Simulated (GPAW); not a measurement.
# Core-hole calculation of the O K edge in MgO (P6_3mc), part 2 of 4

How does the O K edge of MgO (P6_3mc) move when the bonds are compressed or stretched?

GPAW 26.7.0; X-ray absorption from dipole matrix elements to empty bands, plane-wave PAW LDA.

So far. Step 2 (The field without a hole): The mesh shows a gap of 3.35 eV, so the hole is first treated in a charged cell, without the excited electron.

**4. Spectrum with FCH, O atom 3**

The holes are 5.7 Å apart. In GPAW the data set carries the hole's charge, so charge=0 means a charged cell and charge=-1 a neutral one. The excited electron is left out and a uniform background balances the charge. After the field has converged, empty bands are computed with the density fixed and the dipole matrix elements are summed.

The absorber has 3 Mg at 1.97 Å and 1 Mg at 1.99 Å (tetrahedral, site symmetry 3m).

Input file xas.py:

```python
import numpy as np
from ase import Atoms
from ase.parallel import parprint, paropen
from gpaw import GPAW, PW, FermiDirac, Mixer, MixerDif, setup_paths
from gpaw.test import gen
setup_paths.insert(0, '.')
gen('O', name='fch1s', xcname='LDA', corehole=(1, 0, 1), write_xml=True)
from gpaw.mpi import world
world.barrier()

atoms = Atoms('Mg6O6',
    cell=[[4.96168048, 2.86462756, 0],
     [0, -5.72925512, 0],
     [1.65389349, 2.86462756, -4.98288167]],
    scaled_positions=[[0.50071991, 0.83261342, 0.49784026],
     [0.83405325, 0.49928009, 0.49784026],
     [0.16738658, 0.16594675, 0.49784026],
     [0.00071991, 0.66594675, 0.99784026],
     [0.33405325, 0.33261342, 0.99784026],
     [0.66738658, 0.99928009, 0.99784026],
     [0.63414675, 0.69918658, 0.09755974],
     [0.96748009, 0.36585325, 0.09755974],
     [0.30081342, 0.03251991, 0.09755974],
     [0.13414675, 0.53251991, 0.59755974],
     [0.46748009, 0.19918658, 0.59755974],
     [0.80081342, 0.86585325, 0.59755974]],
    pbc=True)
atoms.calc = calc = GPAW(legacy_gpaw=True, mode=PW(500, force_complex_dtype=True), xc='LDA', setups={6: 'fch1s'},
    kpts={'size': (4, 4, 4), 'gamma': True}, occupations=FermiDirac(0.02),
    charge=0, mixer=Mixer(0.1, 5, 50), maxiter=150,
    convergence={'density': 0.0001, 'eigenstates': 1e-6}, txt='scf.txt')
energy = atoms.get_potential_energy() + calc.get_reference_energy()
ef = calc.get_fermi_level()
out = dict(energy=energy, fermi=ef, forces=atoms.get_forces().tolist())
parprint(f'all-electron energy {energy:.4f} eV, Fermi level {ef:.4f} eV')
ev = np.array([[calc.get_eigenvalues(k, s) for k in range(len(calc.get_ibz_k_points()))] for s in range(calc.get_number_of_spins())])
out['homo'], out['lumo'], out['counts'] = ev[ev < ef].max(), ev[ev > ef].min(), sorted(set((ev < ef).sum((0, 2)).tolist()))
out['filled'] = (ev[:, 0] < ef).sum(1).tolist()

from ase.units import Ha
from gpaw.xas import dipole_matrix_elements
nb = int(calc.get_number_of_electrons() / 2) + 87
top, nb = nb, nb + 8 + nb // 12
nscf = calc.fixed_density(kpts={'size': (5, 5, 5), 'gamma': True}, nbands=nb,
    convergence={'bands': top, 'eigenstates': 5e-3}, maxiter=60, txt='nscf.txt')
cell = atoms.cell.array
ops = [cell.T @ U.T @ np.linalg.inv(cell.T) for U in nscf.wfs.kd.symmetry.op_scc]
filled = [48]  # bands filled in the ground state, by spin
E = np.arange(-6, 34, 0.1)
fwhm = np.interp(E, [4, 25], [0.9, 3.5])
Y, X, zero, highest = 0, 0, 1e9, 1e9
for spin in range(nscf.get_number_of_spins()):
    wfs = nscf.wfs
    mine = wfs.bd.get_slice()  # this rank's bands
    A = dipole_matrix_elements(wfs.setups[6])
    eps = np.zeros((wfs.kd.nibzkpts, nb))
    d = np.zeros((3, A.shape[1], wfs.kd.nibzkpts, nb), complex)
    for kpt in wfs.kpt_u:
        if kpt.s == spin and 6 in kpt.P_ani:
            eps[kpt.k, mine] = kpt.eps_n * Ha
            d[:, :, kpt.k, mine] = (kpt.weight * wfs.nspins / 2) ** 0.5 * np.inner(A, kpt.P_ani[6])
    world.sum(eps)
    world.sum(d)
    T = np.einsum('amkn,bmkn->abkn', d, d.conj()).real
    T = sum(np.einsum('ai,ijkn,bj->abkn', R, T, R) for R in ops) / len(ops)
    empty = np.ones_like(eps, bool) & (np.arange(nb) >= filled[spin])
    zero, highest = min(zero, eps[empty].min()), min(highest, eps[:, top - 1].min())
    lines = [(eps, T, empty)] if spin == 0 else lines + [(eps, T, empty)]
for eps, T, empty in lines:
    f = np.einsum('aakn->akn', T).reshape(3, -1)
    x = eps.ravel() - zero
    w = np.interp(x, E, fwhm) / 2.35482
    g = np.exp(-0.5 * ((E[:, None] - x) / w) ** 2) / (w * (2 * np.pi) ** 0.5)
    Y = Y + (f * empty.ravel()) @ g.T
    X = X + (f * ~empty.ravel()) @ g.T
out.update(E=E.round(2).tolist(), xas=Y.tolist(), xes=X.tolist(), zero=zero, valid=highest - zero, nk=len(eps), nb=nb)
for i in range(0, len(E), 10):
    parprint(f'{E[i]:7.2f}', *(f'{v:10.3e}' for v in Y[:, i]))
import json
with paropen('out.json', 'w') as f:
    json.dump(out, f)
```

Started as:

```console
OMP_NUM_THREADS=1 mpirun -n 4 gpaw python xas.py
```

Numbers of over 12 decimals in the logs are rounded to 6 here.

What it wrote:

```text
Input parameters:
  convergence: {density: 0.0001,
                eigenstates: 1e-06}
  kpts: {gamma: True,
         size: (4, 4, 4)}
  maxiter: 150
  mixer: {backend: pulay,
          beta: 0.1,
          method: separate,
          nmaxold: 5,
          weight: 50}
  mode: {ecut: 500.0,
         force_complex_dtype: True,
         name: pw}
  occupations: {fixmagmom: False,
                name: fermi-dirac,
                width: 0.02}
  setups: {6: fch1s}

Initialize ...

[... PAW data sets ...]

Reference energy: -44180.161785  # eV

Spin-paired calculation

[... convergence settings ...]
Symmetries present (total): 1
  [... symmetry matrices ...]

64 k-points: 4 x 4 x 4 Monkhorst-Pack grid + [1/8,1/8,1/8]
36 k-points in the irreducible part of the Brillouin zone
       k-points in crystal coordinates                weights
   0:     0.00000000    0.00000000    0.00000000          1/64
   1:     0.00000000    0.00000000    0.25000000          2/64
   2:     0.00000000    0.00000000    0.50000000          1/64
   3:     0.00000000    0.25000000   -0.25000000          2/64
   4:     0.00000000    0.25000000    0.00000000          2/64
   5:     0.00000000    0.25000000    0.25000000          2/64
   6:     0.00000000    0.25000000    0.50000000          2/64
   7:     0.00000000    0.50000000    0.00000000          1/64
   8:     0.00000000    0.50000000    0.25000000          2/64
   9:     0.00000000    0.50000000    0.50000000          1/64
          ...
  35:     0.50000000    0.50000000    0.50000000          1/64

Wave functions: Plane wave expansion
  Cutoff energy: 500.000 eV
  Number of coefficients (min, max): 3580, 3624
  Pulay-stress correction: 0.000000 eV/Ang^3 (de/decut=0.000000)
  Using FFTW library
  Wavefunction extrapolation:
    Improved wavefunction reuse through dual PAW basis

Occupation numbers: Fermi-Dirac:
  width: 0.0200  # eV

Eigensolver
   Davidson(niter=2)

Densities:
  Coarse grid: 30*30*32 grid
  Fine grid: 60*60*64 grid
  Total Charge: 1.000000

Density mixing:
  Method: separate
  Backend: pulay
  Linear mixing parameter: 0.1
  old densities: 5
  Width of damping distribution: 1.1
  Damping of long wavelength oscillations: 50

[... Hamiltonian set-up ...]
Number of atoms: 12
Number of atomic orbitals: 72
Number of bands in calculation: 62
Number of valence electrons: 96
Bands to converge: occupied

... initialized

Initializing position-dependent things.

Density initialized from atomic densities
Creating initial wave functions:
  62 bands from LCAO basis set

         O       O

           O
         Mg   O  Mg
        O  Mg   O
              Mg

        Mg      Mg

Atomic positions and initial magnetic moments

Positions:
   0 Mg     3.307787   -1.909752   -2.480679    ( 0.0000,  0.0000,  0.0000)
   1 Mg     4.961680    0.954876   -2.480679    ( 0.0000,  0.0000,  0.0000)
   2 Mg     1.653893    0.954876   -2.480679    ( 0.0000,  0.0000,  0.0000)
   3 Mg     1.653893   -0.954876   -4.972120    ( 0.0000,  0.0000,  0.0000)
   4 Mg     3.307787    1.909752   -4.972120    ( 0.0000,  0.0000,  0.0000)
   5 Mg     4.961680   -0.954876   -4.972120    ( 0.0000,  0.0000,  0.0000)
   6 O      3.307787   -1.909752   -0.486129    ( 0.0000,  0.0000,  0.0000)
   7 O      4.961680    0.954876   -0.486129    ( 0.0000,  0.0000,  0.0000)
   8 O      1.653893    0.954876   -0.486129    ( 0.0000,  0.0000,  0.0000)
   9 O      1.653893   -0.954876   -2.977569    ( 0.0000,  0.0000,  0.0000)
  10 O      3.307787    1.909752   -2.977569    ( 0.0000,  0.0000,  0.0000)
  11 O      4.961680   -0.954876   -2.977569    ( 0.0000,  0.0000,  0.0000)

Unit cell:
           periodic     x           y           z      points  spacing
  1. axis:    yes    4.961680    2.864628    0.000000    30     0.1570
  2. axis:    yes    0.000000   -5.729255    0.000000    30     0.1570
  3. axis:    yes    1.653893    2.864628   -4.982882    32     0.1557

  Lengths:   5.729255   5.729255   5.980850
  Angles:  118.617934  61.382066 120.000000

Effective grid spacing dv^(1/3) = 0.1701

iter:   1  -111.749191
iter:   2  -106.067209   -0.79  -0.98
iter:   3   -99.540184   -0.36  -1.08
iter:   4   -99.010353   -1.04  -1.36
iter:   5   -99.009318   -1.50  -1.57
iter:   6   -98.840899   -1.71  -1.93
iter:   7   -98.815737   -2.91  -2.41
iter:   8   -98.798941c  -3.16  -2.49
iter:   9   -98.805519c  -3.28  -2.69
iter:  10   -98.804085c  -4.64  -2.53
iter:  11   -98.799054c  -4.31  -2.59
iter:  12   -98.796875c  -3.80  -2.78
iter:  13   -98.797053c  -4.34  -3.05
iter:  14   -98.796618c  -4.93  -3.14
iter:  15   -98.796584c  -4.77  -3.43
iter:  16   -98.796530c  -5.95  -3.76
iter:  17   -98.796527c  -6.32c -4.01c

Converged after 17 iterations.

Dipole moment: (2.088188, 2.609828, 7.576341) |e|*Ang

Energy contributions relative to reference atoms: (reference = -44180.161785)

Kinetic:        +42.183718
Potential:      -53.994975
External:        +0.000000
XC:             -86.543830
Entropy (-ST):   -0.000000
Local:           -0.441440
SIC:             +0.000000
--------------------------
Free energy:    -98.796527
Extrapolated:   -98.796527

Showing only first 2 kpts
 Kpt  Band  Eigenvalues  Occupancy
  0    46      2.00170    2.00000
  0    47      2.34607    2.00000
  0    48      5.31266    0.00000
  0    49      9.81947    0.00000

  1    46      1.93563    2.00000
  1    47      2.01216    2.00000
  1    48      6.16073    0.00000
[...]
Fermi level: 2.80987

Gap: 2.967 eV
Transition (v -> c):
  (s=0, k=0, n=47, [0.00, 0.00, 0.00]) -> (s=0, k=0, n=48, [0.00, 0.00, 0.00])
No difference between direct/indirect transitions

Forces in eV/Ang:
  0 Mg   -0.00006   -0.00002   -1.78399
  1 Mg   -0.00005    0.00003    0.57171
  2 Mg   -0.00007    0.00002   -0.16955
  3 Mg    1.33970    0.76687    0.50960
  4 Mg   -1.33394    0.77665    0.50951
  5 Mg   -0.00555   -1.54368    0.50959
  6 O    -0.00017    0.00008   -0.07613
  7 O    -0.00009    0.00004   -0.00155
  8 O    -0.00010    0.00002   -0.04249
  9 O    -0.01918   -0.34262   -0.01331
 10 O     0.30636    0.15456   -0.01331
 11 O    -0.28695    0.18787   -0.01331
Scalar-relativistic atomic LDA calculation for O (Oxygen, Z=8)
Core hole in 1s state (1s occupation: 1.0)
300 radial gridpoints.
|------------------------------------------------|
|------------------------------------------------|
[... the atom generator's iteration count ...]

Energy contributions:
-------------------------
Kinetic:      +54.046737
XC:            -5.876031
Potential:   -102.458324
-------------------------
Total:        -54.287618

state      eigenvalue         ekin         rmax
-----------------------------------------------
1s^1.0 :   -21.731873    30.611423        0.127
2s^2.0 :    -1.594915     4.066245        0.801
2p^4.0 :    -1.067100     3.825706        0.682
-----------------------------------------------
(units: Bohr and Hartree)

Generating PAW setup
Kinetic energy of the core from tauc = 30.636371
Cutoffs:
rc(s)=1.300
rc(p)=1.130
rc(d)=1.170
rc(vbar)=1.300
rc(comp)=1.260
rc(nct)=1.300

Kinetic energy of the core states: 30.611423
Charge: 1.0
Core electrons: 1.0
Valence electrons: 6.0
Pseudo-core charge: 0.000198
Shape function alpha=6.299
Pseudo-electron charge 5.280306
state    eigenvalue         norm
--------------------------------
2s(2) :    -1.594915     1.065643
*s    :    -0.594915
2p(4) :    -1.067100     0.787205
*p    :    -0.067100
*d    :     0.000000
--------------------------------

Diagonalizing with gridspacing h=0.050

state   all-electron     PAW
-------------------------------
2s:      -1.594915    -1.596334
2p:      -1.067100    -1.073375
*d:                   -0.060686
*f:                   -0.013559
-------------------------------
all-electron energy -44278.9583 eV, Fermi level 2.8099 eV
[...]
31.00  3.335e-05  3.335e-05  4.227e-05
  32.00  3.047e-05  3.048e-05  3.592e-05
  33.00  2.971e-05  2.972e-05  3.164e-05
```

Wall time 1.7 min (4 MPI ranks of AMD EPYC 9B14 (Zen 4), shared host); peak memory 0.56 GiB; 6.8 min of CPU time.

The O K spectrum, O atom 3, full core hole (charged cell) (energy from the lowest empty level; intensity scaled to a mean of 1 over the first 20 eV; polarised curves are means over the symmetry-equivalent atoms):

```
E (eV)  isotropic  ε ⊥ c  ε ∥ c
  -2.0       0.00   0.00   0.00
  -0.5       0.00   0.00   0.00
   1.0       0.07   0.07   0.07
   2.5       0.51   0.53   0.45
   4.0       2.87   3.03   2.55
   5.5       0.81   0.50   1.41
   7.0       1.84   2.01   1.50
   8.5       1.07   0.95   1.30
  10.0       1.50   1.36   1.77
  11.5       0.76   0.88   0.51
  13.0       0.41   0.46   0.31
  14.5       0.49   0.48   0.51
  16.0       0.71   0.72   0.69
  17.5       0.87   0.93   0.76
  19.0       1.31   1.38   1.18
  20.5       1.62   1.72   1.40
  22.0       1.42   1.54   1.17
  23.5       1.13   1.12   1.13
  25.0       0.91   0.79   1.14
  26.5       0.89   0.81   1.05
  28.0       0.94   0.91   1.01
  29.5       0.78   0.73   0.88
  31.0       0.57   0.53   0.67
```

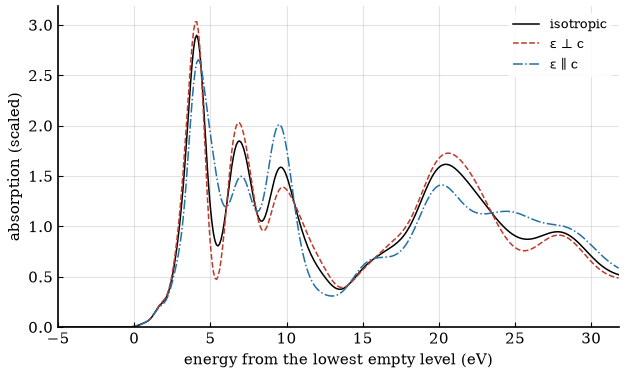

The O K edge, O atom 3, full core hole (charged cell): main maxima at 4.1, 6.9 and 20.5 eV.

Main maxima below 24 eV (height): 4.1 eV (2.90), 6.9 eV (1.85), 9.6 eV (1.59) and 20.5 eV (1.62). A K edge sees empty p states on the absorber.

The hole costs E(hole) − E(ground) = 529.01 eV, and the lowest empty level of the hole cell on the spectrum's mesh lies at 5.31 eV, which puts the zero at 534.32 eV. One term is added: -8.83 eV, since the hole is spin-paired here and a spin-polarised one costs that much less in the free atom (computed apart). The photon energy is then 525.49 eV. The functional and the charged cell's background leave an error in such absolute values: in the free atom LDA prices this hole 4.1 eV below PBE (computed apart), and PBE is itself good to a few eV.

**5. Reference energy of the supercell**

The cell changes for the next run, so it gets a reference energy of its own.

The cell differs from the one that the last finished run ended in (a 5.729 → 5.612 Å, b 5.729 → 5.612 Å, c 5.981 → 5.859 Å).

Input file scf.py:

```python
import numpy as np
from ase import Atoms
from ase.parallel import parprint, paropen
from gpaw import GPAW, PW, FermiDirac, Mixer, MixerDif, setup_paths
from gpaw.test import gen
setup_paths.insert(0, '.')
gen('O', name='nch1s', xcname='LDA', corehole=(1, 0, 0), write_xml=True)
from gpaw.mpi import world
world.barrier()

atoms = Atoms('Mg6O6',
    cell=[[4.86039327, 2.80614937, 0],
     [0, -5.61229873, 0],
     [1.62013109, 2.80614937, -4.88116167]],
    scaled_positions=[[0.50071991, 0.83261342, 0.49784026],
     [0.83405325, 0.49928009, 0.49784026],
     [0.16738658, 0.16594675, 0.49784026],
     [0.00071991, 0.66594675, 0.99784026],
     [0.33405325, 0.33261342, 0.99784026],
     [0.66738658, 0.99928009, 0.99784026],
     [0.63414675, 0.69918658, 0.09755974],
     [0.96748009, 0.36585325, 0.09755974],
     [0.30081342, 0.03251991, 0.09755974],
     [0.13414675, 0.53251991, 0.59755974],
     [0.46748009, 0.19918658, 0.59755974],
     [0.80081342, 0.86585325, 0.59755974]],
    pbc=True)
atoms.calc = calc = GPAW(legacy_gpaw=True, mode=PW(500, force_complex_dtype=True), xc='LDA', setups={6: 'nch1s'},
    kpts={'size': (4, 4, 4), 'gamma': True}, occupations=FermiDirac(0.02),
    charge=0, mixer=Mixer(0.1, 5, 50), maxiter=150,
    convergence={'density': 0.0001, 'eigenstates': 1e-6}, txt='scf.txt')
energy = atoms.get_potential_energy() + calc.get_reference_energy()
ef = calc.get_fermi_level()
out = dict(energy=energy, fermi=ef, forces=atoms.get_forces().tolist())
parprint(f'all-electron energy {energy:.4f} eV, Fermi level {ef:.4f} eV')
ev = np.array([[calc.get_eigenvalues(k, s) for k in range(len(calc.get_ibz_k_points()))] for s in range(calc.get_number_of_spins())])
out['homo'], out['lumo'], out['counts'] = ev[ev < ef].max(), ev[ev > ef].min(), sorted(set((ev < ef).sum((0, 2)).tolist()))
out['filled'] = (ev[:, 0] < ef).sum(1).tolist()
import json
with paropen('out.json', 'w') as f:
    json.dump(out, f)
```

Started as:

```console
OMP_NUM_THREADS=1 mpirun -n 4 gpaw python scf.py
```

What it wrote:

```text
Input parameters:
  convergence: {density: 0.0001,
                eigenstates: 1e-06}
  kpts: {gamma: True,
         size: (4, 4, 4)}
  maxiter: 150
  mixer: {backend: pulay,
          beta: 0.1,
          method: separate,
          nmaxold: 5,
          weight: 50}
  mode: {ecut: 500.0,
         force_complex_dtype: True,
         name: pw}
  occupations: {fixmagmom: False,
                name: fermi-dirac,
[...]
--------------------------------
2s(2) :    -0.872866     1.079797
*s    :     0.127134
2p(4) :    -0.337925     0.876472
*p    :     0.662075
*d    :     0.000000
--------------------------------

Diagonalizing with gridspacing h=0.050

state   all-electron     PAW
-------------------------------
2s:      -0.872866    -0.873954
2p:      -0.337925    -0.341740
*d:                    0.050276
*f:                    0.077289
-------------------------------
all-electron energy -44807.9528 eV, Fermi level 3.3458 eV
[key lines of the parts left out:]
Converged after 11 iterations.
Dipole moment: (1.537142, 2.662376, 7.540081) |e|*Ang
Free energy:    -77.124320
Fermi level: 3.34576
```

It took 27 s on 4 MPI ranks; peak memory 0.3 GiB; 1.8 min of CPU time.

Reference energy: -44807.953 eV with the cores included.

**6. Spectrum with FCH, O atom 3**

Shorter bonds are expected to push antibonding states and scattering resonances up, and longer ones down; the cell is scaled to test that.

Changed against the first core-hole run: volume scale from 1 to 0.94.

Edit xas.py of step 4 so:

```diff
@@ -11,5 +11,5 @@
 atoms = Atoms('Mg6O6',
-    cell=[[4.96168048, 2.86462756, 0],
-     [0, -5.72925512, 0],
-     [1.65389349, 2.86462756, -4.98288167]],
+    cell=[[4.86039327, 2.80614937, 0],
+     [0, -5.61229873, 0],
+     [1.62013109, 2.80614937, -4.88116167]],
     scaled_positions=[[0.50071991, 0.83261342, 0.49784026],
@@ -41,3 +41,3 @@
 from gpaw.xas import dipole_matrix_elements
-nb = int(calc.get_number_of_electrons() / 2) + 87
+nb = int(calc.get_number_of_electrons() / 2) + 82
 top, nb = nb, nb + 8 + nb // 12
```

Started as:

```console
OMP_NUM_THREADS=1 mpirun -n 4 gpaw python xas.py
```

What it wrote:

```text
Input parameters:
  convergence: {density: 0.0001,
                eigenstates: 1e-06}
  kpts: {gamma: True,
         size: (4, 4, 4)}
  maxiter: 150
  mixer: {backend: pulay,
          beta: 0.1,
          method: separate,
          nmaxold: 5,
          weight: 50}
  mode: {ecut: 500.0,
         force_complex_dtype: True,
         name: pw}
  occupations: {fixmagmom: False,
                name: fermi-dirac,
[...]
*p    :    -0.067100
*d    :     0.000000
--------------------------------

Diagonalizing with gridspacing h=0.050

state   all-electron     PAW
-------------------------------
2s:      -1.594915    -1.596334
2p:      -1.067100    -1.073375
*d:                   -0.060686
*f:                   -0.013559
-------------------------------
all-electron energy -44279.4062 eV, Fermi level 3.2742 eV
[...]
32.00  3.351e-05  3.352e-05  4.390e-05
  33.00  3.082e-05  3.083e-05  3.728e-05
[key lines of the parts left out:]
Converged after 19 iterations.
Dipole moment: (1.805110, 2.140976, 7.789418) |e|*Ang
Free energy:    -99.244440
Fermi level: 3.27418
```

Run time: 1.7 min. Hardware: 4 MPI ranks; peak memory 0.53 GiB; 6.7 min of CPU time.

```csv
E (eV),first run,this run
-2.0,0.00,0.00
-1.0,0.00,0.00
0.0,0.01,0.01
1.0,0.07,0.07
2.0,0.27,0.28
3.0,1.05,1.15
4.0,2.87,3.10
5.0,1.18,1.08
6.0,1.14,0.98
7.0,1.84,1.88
8.0,1.16,1.24
9.0,1.34,1.16
10.0,1.50,1.69
11.0,0.96,1.22
12.0,0.61,0.70
13.0,0.41,0.46
14.0,0.41,0.38
15.0,0.58,0.51
16.0,0.71,0.66
17.0,0.81,0.76
18.0,0.98,0.87
19.0,1.31,1.12
20.0,1.59,1.48
21.0,1.58,1.66
22.0,1.42,1.58
23.0,1.22,1.41
24.0,1.04,1.22
25.0,0.91,1.04
26.0,0.87,0.92
27.0,0.92,0.91
28.0,0.94,0.96
29.0,0.86,0.98
30.0,0.70,0.89
31.0,0.57,0.73
```

The scaled spectrum changes by 10 % r.m.s. The highest intensity below 16 eV goes from 4.1 eV (2.90) to 4.0 eV (3.10).

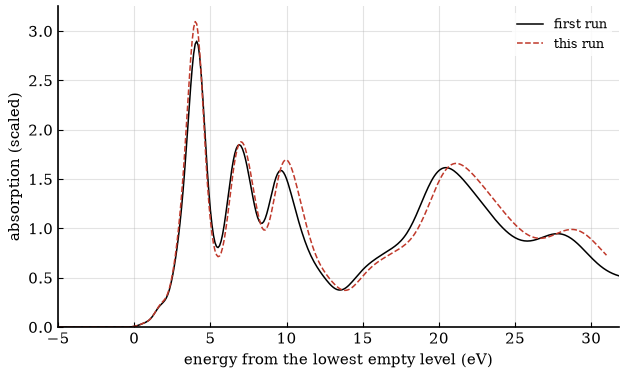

The effect of the change (volume scale from 1 to 0.94).

The photon energy of the zero moves by +0.31 eV.

(Part 2 of 4 ends here.)

[Banner, clock and machine lines of the logs are left out without a mark of their own.]

[Logs are printed without paths, hosts, clocks, repeated set-up lines and the standing remarks that a program may print on its own settings, such as how far it seeks lower states.]

[Hosts, paths, dates, database ids (printed as entryN), source tags and the programs' standing remarks are cut or masked in the printed files.]

[Lists of maxima count a maximum above −3 eV only where it reaches 4 % of the highest in the window and stands out from its surroundings by 2 % of it (1.5 % where it reaches 55 %); shoulders and weaker maxima are passed over, and of the rest the first, up to two pre-edge ones and the few strongest are named.]
